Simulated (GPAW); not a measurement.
# SrTiO3 (Tausonite): changed settings of a GW run in GPAW

A base run on SrTiO3 (Tausonite), then changed inputs.

Program: GPAW 26.7.0. Level of theory: PBE and many-body steps on it, plane waves. Results are calculated unless marked as measured.

**1. The starting structure**

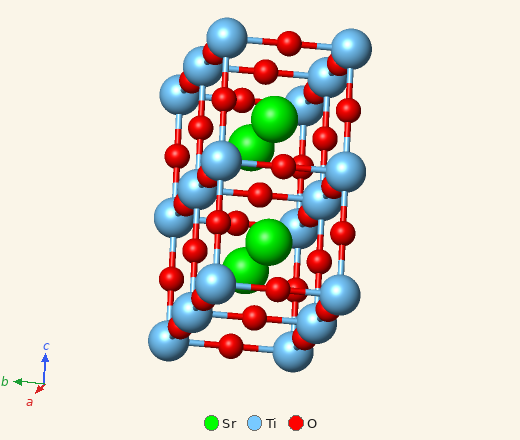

The starting structure, seen from a free direction (strontium green, titanium blue, oxygen red). 2×1×2 cells are drawn. Some periodic images of atoms are drawn too.

Structure file:

```xyz
5
Lattice="3.9053 0.0000 0.0000 0.0000 3.9053 0.0000 0.0000 0.0000 3.9053" Properties=species:S:1:pos:R:3 pbc="T T T"
Sr    1.9526    1.9526    1.9526
Ti    0.0000    0.0000    0.0000
O     1.9526    0.0000    0.0000
O     0.0000    1.9526    0.0000
O     0.0000    0.0000    1.9526
```

The cell and positions come from the Crystallography Open Database and are kept as given unless a step says otherwise.

**2. Base**

This step: GPAW 26.7.0; G0W0 on PBE, plane waves, PAW.

Now the one-shot GW correction: screening in the RPA, then the self-energy of the levels asked for.

run.py reads:

```python
import json
import numpy as np
from gpaw.mpi import world
from gpaw.response.g0w0 import G0W0

gw = G0W0('full.gpw',
    filename='gw',
    kpts=[0, 9],
    bands=(18, 22),
    ecut=175,
    nbands=313,
    integrate_gamma='WS',
    mpa={'npoles': 4, 'wrange': [0, 40], 'varpi': 20.0, 'eta0': 0.01, 'eta_rest': 1.0, 'alpha': 1})
gw.calculate()
res = {mode: {k: v for k, v in r.items() if k != 'sigma_eskwn'}
       for mode, r in gw.all_results.items()}

if world.rank == 0:
    with open('result.json', 'w') as f:
        json.dump(res, f, default=lambda x: x.tolist())
```

Launch:

```bash
mpirun -n 4 gpaw python run.py
```

Numbers of over 12 decimals in the logs are rounded to 6 here.

Output:

```text
Using integrator: PointIntegrator
FrequencyGridDescriptor(from 0.000+0.010j to 40.000+20.000j eV, 8 points)
Nonperiodic BCs:  [False False False]
Using integrator: PointIntegrator
FrequencyGridDescriptor(from 0.000+0.010j to 40.000+20.000j eV, 8 points)
Nonperiodic BCs:  [False False False]
  ___  _ _ _
 |   || | | |
 | | || | | |
 |__ ||_____|
 |___|

BZ k-points: Symmetries present (total): 48

  [... matrices ...]
64 k-points: 4 x 4 x 4 Monkhorst-Pack grid + [1/8,1/8,1/8]
10 k-points in the irreducible part of the Brillouin zone
       k-points in crystal coordinates                weights
   0:     0.00000000    0.00000000    0.00000000          1/64
   1:     0.25000000    0.00000000    0.00000000          6/64
   2:     0.25000000    0.25000000    0.00000000         12/64
   3:     0.25000000    0.25000000    0.25000000          8/64
   4:     0.50000000    0.00000000    0.00000000          3/64
   5:     0.50000000    0.25000000    0.00000000         12/64
   6:     0.50000000    0.25000000    0.25000000         12/64
   7:     0.50000000    0.50000000    0.00000000          3/64
   8:     0.50000000    0.50000000    0.25000000          6/64
   9:     0.50000000    0.50000000    0.50000000          1/64

Distributing spins, k-points and bands (1 x 2 x 4) over 4 processes
Number of blocks: 1

Quasi particle states:
k-points (IBZ indices): [0, 9]
Band range: (18, 22)
  [... matrices ...]
Computational parameters:
Plane wave cut-off: 175 eV
Number of bands: 313
Coulomb cutoff: None
Broadening: 0.1 eV

fxc modes: GW
Kernel: RPA
Using multipole approximation:
  Number of poles: 4
  Energy range: Re(E[-1]) = 1.470 Hartree
  Imaginary range: Im(E[-1]) = 0.735 Hartree
  Imaginary shift: Im(E[1]) = 0.037 Hartree
  Imaginary Origin shift: Im(E[0])= 0.000 Hartree
Summing all q:

Calculating screened Coulomb potential
No Coulomb truncation
FrequencyGridDescriptor(from 0.000+0.010j to 40.000+20.000j eV, 8 points)
Removing empty qpoint cache files...

Calculating chi0 body with:
    Ground state adapter containing:
    Number of spins: 1
    Number of kpoints: 64
    Number of irreducible kpoints: 10
    Number of completely occupied states: 20
    Number of partially occupied states: 20
    Occupied states memory: 4.21875 M / cpu

    Linear response parametrization:
    q_c: [0.0, 0.0, 0.0]
    Number of frequency points: 8
    Planewave cutoff: 175.0
    Number of bands: 313
    Number of planewaves: 305
    Broadening (eta): 1e-06
    comm.size: 4
    kncomm.size: 4
    blockcomm.size: 1

    Memory estimate of potentially large arrays:
        chi0_wGG: 11.355591 M / cpu
Integrating chi0 body.

Symmetries of q_c:
    Direct symmetries (Uq -> q): 48
    Indirect symmetries (TUq -> q): 0
In total 48 allowed symmetries.

  [... matrices ...]
10 groups of equivalent kpoints. 84.375% reduction.

Integral kind: response function
Integrating chi0 head and wings.

Symmetries of q_c:
    Direct symmetries (Uq -> q): 48
    Indirect symmetries (TUq -> q): 0
In total 48 allowed symmetries.

  [... matrices ...]
10 groups of equivalent kpoints. 84.375% reduction.

Integral kind: response function wings

Calculating chi0 body with:
    Ground state adapter containing:
    Number of spins: 1
    Number of kpoints: 64
    Number of irreducible kpoints: 10
    Number of completely occupied states: 20
    Number of partially occupied states: 20
    Occupied states memory: 4.21875 M / cpu

    Linear response parametrization:
[... the further q-points ...]

Results:
f:      Occupation numbers
eps:     KS-eigenvalues [eV]
vxc:     KS vxc [eV]
exx:     Exact exchange [eV]
sigma:   Self-energies [eV]
dsigma:  Self-energy derivatives
Z:       Renormalization factors
qp:      QP-energies [eV]

k-point 0 (0): (0.000, 0.000, 0.000)                GW
band       f     eps     vxc     exx   sigma  dsigma       Z      qp
                                                                   GW
  18   1.000   6.196 -21.536 -26.320   4.373  -0.363   0.734   5.895
  19   1.000   6.196 -21.536 -26.319   4.373  -0.363   0.734   5.896
  20   0.000   8.446 -20.286 -12.644  -5.527  -0.339   0.747  10.026
  21   0.000   8.446 -20.286 -12.644  -5.527  -0.339   0.747  10.026

k-point 1 (9): (0.500, 0.500, 0.500)                GW
band       f     eps     vxc     exx   sigma  dsigma       Z      qp
                                                                   GW
  18   1.000   6.545 -21.039 -26.052   4.574  -0.378   0.726   6.227
  19   1.000   6.545 -21.039 -26.052   4.574  -0.378   0.726   6.227
  20   0.000  11.051 -23.837 -14.502  -6.828  -0.452   0.689  12.778
  21   0.000  11.051 -23.837 -14.502  -6.828  -0.452   0.689  12.778
```

Elapsed: 8.1 min, on 4 MPI ranks of Intel Xeon Platinum 8559C (Emerald Rapids), shared host; peak memory 1.9 GiB; 33 min of CPU time.

Numbers from this step:

```yaml
g0w0_gap_on_the_points_computed: 3.799 eV
least_direct_g0w0_gap_on_the_computed_points: 4.130 eV
z_at_the_valence_top: 0.7260
z_at_the_conduction_bottom: 0.7470
starting_gap_on_the_mesh: 1.901 eV
k_of_the_valence_top: 0.5, 0.5, 0.5
k_of_the_conduction_bottom: 0, 0, 0
```

The gap on the mesh goes from 1.90 eV to 3.80 eV, a correction of +1.90 eV.

**3. Number of poles**

Changes to run.py since step 2:

```diff
@@ -12,3 +12,3 @@
     integrate_gamma='WS',
-    mpa={'npoles': 4, 'wrange': [0, 40], 'varpi': 20.0, 'eta0': 0.01, 'eta_rest': 1.0, 'alpha': 1})
+    mpa={'npoles': 2, 'wrange': [0, 30], 'varpi': 20.0, 'eta0': 0.01, 'eta_rest': 1.0, 'alpha': 1})
 gw.calculate()
```

Launch:

```bash
mpirun -n 4 gpaw python run.py
```

Output:

```text
Using integrator: PointIntegrator
FrequencyGridDescriptor(from 0.000+0.010j to 30.000+20.000j eV, 4 points)
Nonperiodic BCs:  [False False False]
Using integrator: PointIntegrator
FrequencyGridDescriptor(from 0.000+0.010j to 30.000+20.000j eV, 4 points)
Nonperiodic BCs:  [False False False]
  ___  _ _ _
 |   || | | |
 | | || | | |
 |__ ||_____|
 |___|

BZ k-points: Symmetries present (total): 48

  [... matrices ...]
64 k-points: 4 x 4 x 4 Monkhorst-Pack grid + [1/8,1/8,1/8]
10 k-points in the irreducible part of the Brillouin zone
       k-points in crystal coordinates                weights
   0:     0.00000000    0.00000000    0.00000000          1/64
   1:     0.25000000    0.00000000    0.00000000          6/64
   2:     0.25000000    0.25000000    0.00000000         12/64
[...]
8:     0.50000000    0.50000000    0.25000000          6/64
   9:     0.50000000    0.50000000    0.50000000          1/64

Distributing spins, k-points and bands (1 x 2 x 4) over 4 processes
Number of blocks: 1

Quasi particle states:
k-points (IBZ indices): [0, 9]
Band range: (18, 22)
  [... matrices ...]
Computational parameters:
Plane wave cut-off: 175 eV
Number of bands: 313
Coulomb cutoff: None
Broadening: 0.1 eV

fxc modes: GW
Kernel: RPA
Using multipole approximation:
  Number of poles: 2
  Energy range: Re(E[-1]) = 1.102 Hartree
  Imaginary range: Im(E[-1]) = 0.735 Hartree
  Imaginary shift: Im(E[1]) = 0.037 Hartree
  Imaginary Origin shift: Im(E[0])= 0.000 Hartree
Summing all q:

Calculating screened Coulomb potential
No Coulomb truncation
FrequencyGridDescriptor(from 0.000+0.010j to 30.000+20.000j eV, 4 points)
Removing empty qpoint cache files...

Calculating chi0 body with:
    Ground state adapter containing:
    Number of spins: 1
[...]
Number of frequency points: 4
    Planewave cutoff: 175.0
    Number of bands: 313
    Number of planewaves: 305
    Broadening (eta): 1e-06
    comm.size: 4
    kncomm.size: 4
    blockcomm.size: 1

    Memory estimate of potentially large arrays:
        chi0_wGG: 5.677795 M / cpu
Integrating chi0 body.

Symmetries of q_c:
    Direct symmetries (Uq -> q): 48
    Indirect symmetries (TUq -> q): 0
In total 48 allowed symmetries.

  [... matrices ...]
10 groups of equivalent kpoints. 84.375% reduction.

Integral kind: response function
Integrating chi0 head and wings.

Symmetries of q_c:
    Direct symmetries (Uq -> q): 48
    Indirect symmetries (TUq -> q): 0
In total 48 allowed symmetries.

  [... matrices ...]
10 groups of equivalent kpoints. 84.375% reduction.

Integral kind: response function wings

Calculating chi0 body with:
    Ground state adapter containing:
    Number of spins: 1
    Number of kpoints: 64
    Number of irreducible kpoints: 10
    Number of completely occupied states: 20
    Number of partially occupied states: 20
    Occupied states memory: 4.21875 M / cpu

    Linear response parametrization:
[... the further q-points ...]

Results:
f:      Occupation numbers
eps:     KS-eigenvalues [eV]
vxc:     KS vxc [eV]
exx:     Exact exchange [eV]
sigma:   Self-energies [eV]
dsigma:  Self-energy derivatives
Z:       Renormalization factors
qp:      QP-energies [eV]

k-point 0 (0): (0.000, 0.000, 0.000)                GW
band       f     eps     vxc     exx   sigma  dsigma       Z      qp
                                                                   GW
  18   1.000   6.196 -21.536 -26.320   4.756  -0.368   0.731   6.176
  19   1.000   6.196 -21.536 -26.319   4.756  -0.368   0.731   6.176
  20   0.000   8.446 -20.286 -12.644  -5.434  -0.331   0.751  10.105
[...]
k-point 1 (9): (0.500, 0.500, 0.500)                GW
band       f     eps     vxc     exx   sigma  dsigma       Z      qp
                                                                   GW
[...]
20   0.000  11.051 -23.837 -14.502  -6.699  -0.423   0.703  12.903
  21   0.000  11.051 -23.837 -14.502  -6.699  -0.423   0.703  12.903
```

Run time: 4.9 min. Hardware: 4 MPI ranks; peak memory 1.9 GiB.

Numbers from this step:

```yaml
g0w0_gap_on_the_points_computed: 3.598 eV
least_direct_g0w0_gap_on_the_computed_points: 3.929 eV
z_at_the_valence_top: 0.7252
z_at_the_conduction_bottom: 0.7514
starting_gap_on_the_mesh: 1.901 eV
k_of_the_valence_top: 0.5, 0.5, 0.5
k_of_the_conduction_bottom: 0, 0, 0
```

Against G0W0 in GPAW (4×4×4 mesh, 313 bands, screening to 175 eV, multipole), the gap moves by −0.201 eV.

**4. The runs together**

Times are wall times on 4 MPI ranks of Intel Xeon Platinum 8559C (Emerald Rapids), shared host, good to a factor of about two.

| run | mesh | bands | screening cutoff (eV) | DFT gap (eV) | gap on the mesh (eV) | direct (eV) | time |
| --- | --- | --- | --- | --- | --- | --- | --- |
| base | 4×4×4 | 313 | 175 | 1.901 | 3.799 | 4.130 | 8.1 min |
| number of poles | 4×4×4 | 313 | 175 | 1.901 | 3.598 | 3.929 | 4.9 min |

**5. Results**

| Property | Result |
| --- | --- |
| base | 3.799 eV |
| number of poles | 3.598 eV |
| known limits | not at the basis limit; no spin-orbit coupling; coarse k mesh |

In words: Number of poles: −0.201 eV against base. Bands and cutoff are finite, so the gap is not at the basis limit. The miss can reach some tenths of an eV and take either sign; the mesh is an error of its own. These stock PAW sets were not made for GW. In the G0W0 runs levels were corrected at 2 k points alone, so a gap called «on the mesh» is the least over those, and an edge elsewhere would be missed. The 4×4×4 mesh is coarse for this cell, which bears on the long-range parts of exchange and screening. This is the ideal cubic cell; many perovskites, halides above all, are cubic only on average, and local tilts or off-centring can widen the gap. The many-body steps are scalar-relativistic: spin-orbit coupling is not in them.

[Paths, hosts, dates, memory and timing lines, banners, echoed tables and standing remarks are left out of the program output.]

[Logs are printed without paths, hosts, clocks, repeated set-up lines and the standing remarks that a program may print on its own settings, such as how far it seeks lower states.]

[Runs of the session that timed out or met a known fault of the program may be left out.]

[Hosts, paths, dates, database ids (printed as entryN), source tags and the programs' standing remarks are cut or masked in the printed files.]
